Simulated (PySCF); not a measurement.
# CH3NO: NMR shifts, electronic excitations and K edges in gas and solvents

Aim: compute the NMR shifts, electronic excitations and K edges of CH3NO (`CN=O`), and see what a dielectric continuum does where one was used.

The runs use PySCF 2.14.0, with density-fitted response routines of our own; the level of theory stands in each step. All values are computed, except where a source is named. Atoms count from 0, in the outputs and in this text.

**Experimental background.**

From NIST CCCBDB Release 22 (SRD 101), experimental dipoles, for the gas: dipole moment 2.32 D.

Loos, Scemama, Blondel, Garniron, Caffarel, Jacquemin (2018), arXiv:1807.02045, literature column reports, for the gas: excitation to 1A''(n->pi*) 1.83 eV.

The runs below are set against these values where they give the same quantity.

### Step 1. The molecule as given

6 atoms, charge 0, multiplicity 1; geometry from: GFN2-xTB.

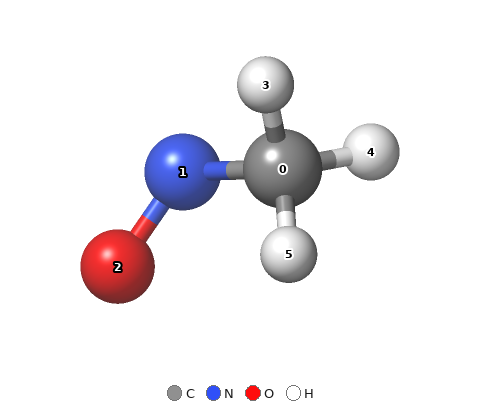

The starting geometry (carbon grey, nitrogen blue, oxygen red, hydrogen white), atoms numbered.

### Step 2. Relaxing the molecule at PBE0-D3(BJ)/def2-SVP

What the job is given:

```
{"job": {"xc": "PBE0", "basis": "def2-SVP", "d3": "d3bj", "grid": 1, "kind": "geom"}, "charge": 0, "multiplicity": 1}
C     -0.419450     0.042671     0.022199
N      0.870397    -0.586674     0.125548
O      1.831305     0.066936    -0.211709
H     -0.860599     0.013496     1.019441
H     -1.032091    -0.599293    -0.612054
H     -0.386440     1.064854    -0.364998
```

Output:

```text
step   0  E = -169.47436469  max force = 0.032192
step   1  E = -169.47514374  max force = 0.008473
step   2  E = -169.47535386  max force = 0.006732
step   3  E = -169.47558894  max force = 0.001420
step   4  E = -169.47570038  max force = 0.001287
step   5  E = -169.47580461  max force = 0.001945
step   6  E = -169.47582392  max force = 0.000632
step   7  E = -169.47583012  max force = 0.000400
optimisation converged
```

Run time: 9.9 s. Hardware: 1 thread, shared host.

Step by step:

```
step  energy from step 0 (eV)  largest force component (eV/Å)
   0                   0.0000                          1.6554
   1                  -0.0212                          0.4357
   2                  -0.0269                          0.3462
   3                  -0.0333                          0.0730
   4                  -0.0363                          0.0662
   5                  -0.0392                          0.1000
   6                  -0.0397                          0.0325
   7                  -0.0399                          0.0206
```

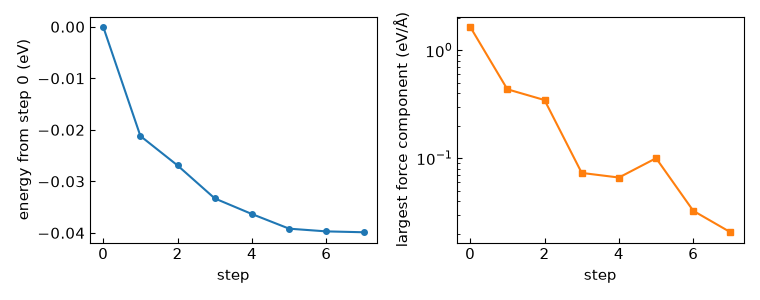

Energy and largest force along the relaxation.

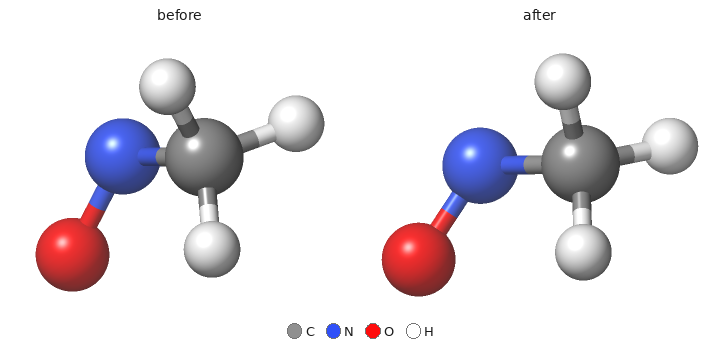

Before and after, at one scale.

Distances of close pairs at the start and the end, largest changes first:

```
 bond  before (Å)  after (Å)  change (Å)
C0–N1       1.439      1.467      +0.028
N1–O2       1.210      1.193      -0.017
C0–H3       1.091      1.102      +0.011
C0–H4       1.091      1.101      +0.011
C0–H5       1.094      1.101      +0.007
```

The end geometry stands in the next job.

```
                         at the end point                   value
  point group (found at 0.08 Å tolerance)                      Cs
rotational constants (GHz, main isotopes)  62.544, 11.610, 10.430
                        dipole moment (D)                    2.42
```

### Step 3. Shielding tensors: PBE0/pcSseg-1 in chloroform

What the job is given:

```
{"job": {"kind": "nmr", "xc": "PBE0", "basis": "pcSseg-1", "solvent": "chloroform", "pop": true}, "charge": 0, "multiplicity": 1}
C     -0.421572    -0.017351    -0.053933
N      0.932356    -0.501006     0.235323
O      1.779042     0.334675     0.141594
H     -1.025429    -0.198450     0.849655
H     -0.835603    -0.659154    -0.847402
H     -0.424207     1.045701    -0.340018
```

Method: GIAO PBE0/pcSseg-1 NMR shielding, non-relativistic, IEF-PCM chloroform.

Output:

```text
coarse grid: 5096 points
cycle   1  E = -169.4881790688  dE =  3.376e-01  |g| = 6.433e-01  |ddm| = 2.154e+00
cycle   2  E = -169.2448607431  dE =  2.433e-01  |g| = 1.336e+00  |ddm| = 9.111e-01
cycle   3  E = -169.5635404197  dE = -3.187e-01  |g| = 7.868e-02  |ddm| = 6.493e-01
cycle   4  E = -169.5645358459  dE = -9.954e-04  |g| = 4.154e-02  |ddm| = 7.366e-02
cycle   5  E = -169.5649187019  dE = -3.829e-04  |g| = 7.492e-03  |ddm| = 3.187e-02
cycle   6  E = -169.5649294028  dE = -1.070e-05  |g| = 2.053e-03  |ddm| = 5.482e-03
cycle   7  E = -169.5649301754  dE = -7.726e-07  |g| = 4.551e-04  |ddm| = 1.745e-03
final grid: 49528 points
cycle   8  E = -169.5918170181  dE =  7.617e-06  |g| = 1.193e-02  |ddm| = 1.306e-02
cycle   9  E = -169.5917299912  dE =  8.703e-05  |g| = 2.509e-02  |ddm| = 1.772e-02
cycle  10  E = -169.5918429239  dE = -1.129e-04  |g| = 1.310e-03  |ddm| = 1.202e-02
cycle  11  E = -169.5918433026  dE = -3.787e-07  |g| = 1.263e-04  |ddm| = 8.354e-04
cycle  12  E = -169.5918433058  dE = -3.171e-09  |g| = 4.921e-05  |ddm| = 1.277e-04
cycle  13  E = -169.5918433062  dE = -4.828e-10  |g| = 1.260e-05  |ddm| = 4.442e-05
converged SCF energy = -169.5918433062

GIAO shielding tensors (ppm)
atom      isotropic    diamagn.    paramagn.     s11        s22        s33       span
  0 C       82.764     248.072    -165.307    -18.132     88.732    177.693    195.825
  1 N     -944.267     310.829   -1255.096  -2627.062   -339.108    133.369   2760.431
  2 O    -1680.256     400.945   -2081.201  -4632.953   -684.242    276.428   4909.381
  3 H       24.516      28.155      -3.639     16.469     26.179     30.898     14.429
  4 H       24.111      28.180      -4.069     15.693     26.146     30.495     14.802
  5 H       27.257      28.931      -1.674     25.109     27.417     29.246      4.137
```

It took 4.5 s on 1 thread, shared host.

Shifts follow as δ = σ(reference) − σ, with reference shieldings (ppm) from runs at the same level and on the same kind of geometry: ¹H TMS 31.25, ¹³C TMS 185.2, ¹⁵N NH3 267.8, ¹⁷O H2O 341.0. The references are single molecules in the same continuum, so shifts against H2O, NH3, PH3, H3PO4 or CFCl3 are not on the usual liquid scales and can be off by tens of ppm. Atoms listed in one row are averaged.

```
     atoms                              environment  σ (ppm)  δ (ppm)
        C0                methyl carbon bonded to N     82.8    102.4
H3, H4, H5  hydrogen on a methyl carbon bonded to N    25.29     5.95
        N1                         nitroso nitrogen   -944.3   1212.1
        O2                       oxygen bonded to N  -1680.3   2021.2
```

The run also stored atomic charges by several schemes (e):

```
atoms  Mulliken    IAO  Hirshfeld  ESP fit
   C0     -0.16  -0.35      -0.08     0.55
   N1     -0.01   0.09       0.03    -0.23
   O2     -0.26  -0.26      -0.14    -0.15
```

IAO charges:

```
atom  value (e)
  C0      -0.35
  N1       0.09
  O2      -0.26
  H3       0.18
  H4       0.18
  H5       0.15
```

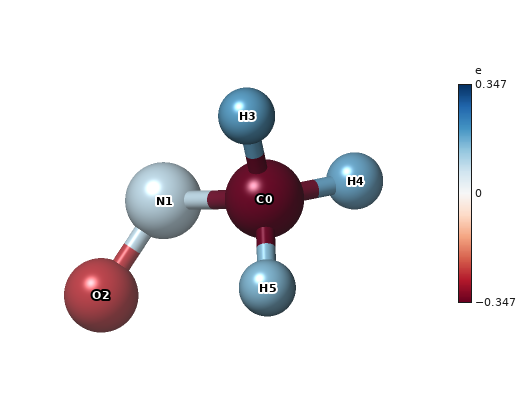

IAO charges, as colours on the atoms.

Mayer bond orders: C0–N1 0.94, N1–O2 1.79.

### Step 4. Shielding tensors: PBE0/pcSseg-1 in water

What the job is given:

```
{"job": {"kind": "nmr", "xc": "PBE0", "basis": "pcSseg-1", "solvent": "water", "pop": false}, "charge": 0, "multiplicity": 1}
C     -0.421572    -0.017351    -0.053933
N      0.932356    -0.501006     0.235323
O      1.779042     0.334675     0.141594
H     -1.025429    -0.198450     0.849655
H     -0.835603    -0.659154    -0.847402
H     -0.424207     1.045701    -0.340018
```

With the program's defaults for keys left out, this is: GIAO PBE0/pcSseg-1 NMR shielding, non-relativistic, IEF-PCM water.

Output:

```text
coarse grid: 5096 points
cycle   1  E = -169.4918050302  dE =  3.340e-01  |g| = 6.374e-01  |ddm| = 2.154e+00
cycle   2  E = -169.2654683713  dE =  2.263e-01  |g| = 1.300e+00  |ddm| = 8.782e-01
cycle   3  E = -169.5654431586  dE = -3.000e-01  |g| = 7.663e-02  |ddm| = 6.218e-01
cycle   4  E = -169.5663942775  dE = -9.511e-04  |g| = 4.009e-02  |ddm| = 7.090e-02
cycle   5  E = -169.5667501534  dE = -3.559e-04  |g| = 7.125e-03  |ddm| = 3.065e-02
cycle   6  E = -169.5667598619  dE = -9.709e-06  |g| = 1.960e-03  |ddm| = 5.296e-03
final grid: 49528 points
cycle   7  E = -169.5936410423  dE =  1.063e-05  |g| = 1.298e-02  |ddm| = 1.328e-02
cycle   8  E = -169.5935450227  dE =  9.602e-05  |g| = 2.666e-02  |ddm| = 1.898e-02
cycle   9  E = -169.5936708950  dE = -1.259e-04  |g| = 1.401e-03  |ddm| = 1.274e-02
cycle  10  E = -169.5936713166  dE = -4.216e-07  |g| = 1.039e-04  |ddm| = 8.948e-04
cycle  11  E = -169.5936713190  dE = -2.443e-09  |g| = 2.445e-05  |ddm| = 8.152e-05
cycle  12  E = -169.5936713191  dE = -1.208e-10  |g| = 6.379e-06  |ddm| = 2.170e-05
converged SCF energy = -169.5936713191

GIAO shielding tensors (ppm)
atom      isotropic    diamagn.    paramagn.     s11        s22        s33       span
  0 C       81.362     248.049    -166.687    -22.142     88.540    177.687    199.830
  1 N     -939.173     311.050   -1250.224  -2608.623   -343.806    134.909   2743.532
  2 O    -1641.167     401.314   -2042.481  -4525.599   -676.288    278.386   4803.986
  3 H       24.444      28.001      -3.556     16.563     26.019     30.752     14.189
  4 H       24.044      28.029      -3.984     15.794     25.988     30.352     14.558
  5 H       27.160      28.899      -1.739     25.012     27.277     29.192      4.179
```

Wall time 3.4 s (1 thread, shared host).

Key values: δ C0 104.1, N1 1207.8, O2 1984.4, H3 6.02 ppm (means over like atoms).

### Step 5. Excited states and response: CAM-B3LYP/def2-SVPD

What the job is given:

```
{"job": {"kind": "uv", "xc": "CAM-B3LYP", "basis": "def2-SVPD", "dynamic": true, "nstates": 6, "ntriplets": 0}, "charge": 0, "multiplicity": 1}
C     -0.421572    -0.017351    -0.053933
N      0.932356    -0.501006     0.235323
O      1.779042     0.334675     0.141594
H     -1.025429    -0.198450     0.849655
H     -0.835603    -0.659154    -0.847402
H     -0.424207     1.045701    -0.340018
```

Level: TDDFT CAM-B3LYP/def2-SVPD, vertical, gas phase, core orbitals frozen in the response.

Output:

```text
coarse grid: 5096 points
cycle   1  E = -169.4839395618  dE =  3.285e-01  |g| = 6.668e-01  |ddm| = 2.839e+00
cycle   2  E = -169.3017169282  dE =  1.822e-01  |g| = 1.232e+00  |ddm| = 1.141e+00
cycle   3  E = -169.5734798995  dE = -2.718e-01  |g| = 4.832e-02  |ddm| = 7.406e-01
cycle   4  E = -169.5739074827  dE = -4.276e-04  |g| = 2.398e-02  |ddm| = 7.163e-02
cycle   5  E = -169.5740323747  dE = -1.249e-04  |g| = 8.534e-03  |ddm| = 3.106e-02
cycle   6  E = -169.5740520453  dE = -1.967e-05  |g| = 1.637e-03  |ddm| = 1.087e-02
cycle   7  E = -169.5740532274  dE = -1.182e-06  |g| = 3.383e-04  |ddm| = 3.628e-03
final grid: 49528 points
cycle   8  E = -169.6064353832  dE = -9.073e-06  |g| = 2.963e-03  |ddm| = 2.229e-02
cycle   9  E = -169.6064328910  dE =  2.492e-06  |g| = 4.855e-03  |ddm| = 6.369e-03
cycle  10  E = -169.6064372264  dE = -4.335e-06  |g| = 5.059e-04  |ddm| = 3.142e-03
cycle  11  E = -169.6064372802  dE = -5.384e-08  |g| = 1.119e-04  |ddm| = 5.424e-04
cycle  12  E = -169.6064372829  dE = -2.660e-09  |g| = 3.454e-05  |ddm| = 1.640e-04
cycle  13  E = -169.6064372831  dE = -2.718e-10  |g| = 8.787e-06  |ddm| = 4.257e-05
converged SCF energy = -169.6064372831

Static polarisability (au): isotropic 26.824, principal 21.670 24.612 34.191

Singlet excitations
state   eV       nm        f      main configurations
  1   1.7902    692.6   0.00026   H->L 0.99
  2   6.7495    183.7   0.01077   H->L+1 0.88
  3   6.7588    183.4   0.00202   H-1->L 0.90
  4   7.9576    155.8   0.04048   H->L+2 0.55, H-2->L 0.24, H->L+4 0.12
  5   8.2750    149.8   0.02125   H->L+3 0.89
  6   8.3659    148.2   0.05366   H->L+4 0.69, H->L+2 0.25
```

It took 5.4 s on 1 thread, shared host.

Frontier orbitals and where they lie:

```
orbital      eV                      atoms
 HOMO−3  -15.41  O2 34 %, N1 30 %, C0 22 %
 HOMO−2  -12.87  C0 31 %, O2 27 %, N1 14 %
 HOMO−1  -12.67  C0 31 %, O2 23 %, N1 18 %
   HOMO   -8.29  O2 48 %, N1 38 %, C0 12 %
   LUMO   -1.04   N1 48 %, O2 41 %, C0 5 %
 LUMO+1    1.43  C0 49 %, H4 16 %, H3 16 %
 LUMO+2    3.19  O2 34 %, H5 29 %, C0 12 %
```

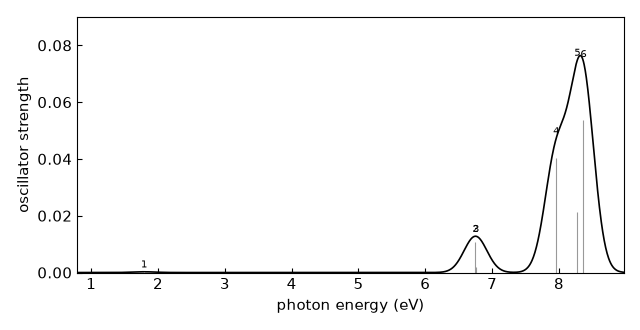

Absorption spectrum from the 6 singlet states computed; above the last one it falls off for lack of states. Lines are broadened to a width of 0.40 eV (Gaussian).

Further results of this job:

```
           property  computed  measured
  dipole moment (D)      2.58      2.32
polarisability (Å³)      3.97         –
 HOMO–LUMO gap (eV)      7.25         –
      −ε(HOMO) (eV)      8.29         –
C6 with itself (au)       324         –
```

Measured: gas; NIST CCCBDB Release 22 (SRD 101), experimental dipoles.

Measured excitation energies, for comparison:

```
       state    eV                         kind
1A''(n->pi*)  1.83  band maximum or as reported
```

Sources: gas; Loos, Scemama, Blondel, Garniron, Caffarel, Jacquemin (2018), arXiv:1807.02045, literature column.

(Continued in part 2 of 2.)
